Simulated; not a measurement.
# Refractive index and extinction of CdSe

Cadmoselite (CdSe) in the hexagonal space group P6₃mc, a = 4.300 Å and c = 7.020 Å. The program computed the response with PBE, for independent particles, on a mesh of 9 × 9 × 5 k-points with the bands interpolated in between, with Gaussian lines of 0.17 eV full width. The curves follow from the dielectric function for the field along the optic axis.

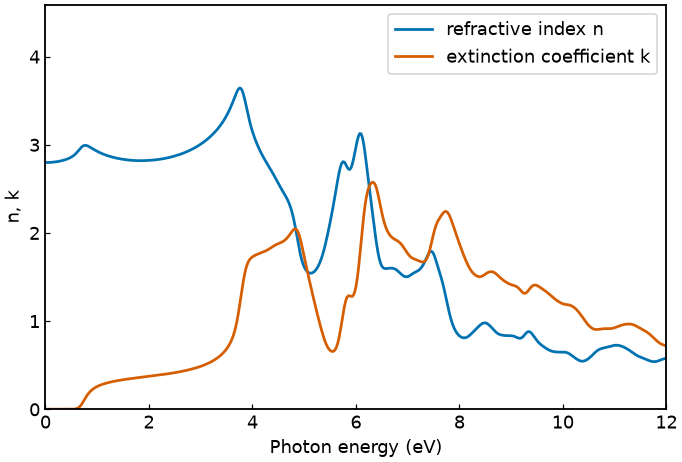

n is largest at 3.8 eV, with 3.64. k, which sets how fast the wave dies away, is largest at 6.3 eV (2.58). Past its maximum n falls steeply while k is large: the anomalous dispersion of a strong absorption band.

The attraction between electron and hole is left out; it would move strength to lower energies. Local fields are left out too. PBE as a rule gives too small a gap, so direct absorption probably starts at a higher energy in the real crystal.

The run (SCF, optical response and bands, PBE, CdSe, 4 atoms, k-mesh 6×6×3, cutoff 420 eV, dense mesh 9×9×5) took 86 s on 4 threads of Arm Neoverse V1, shared host.
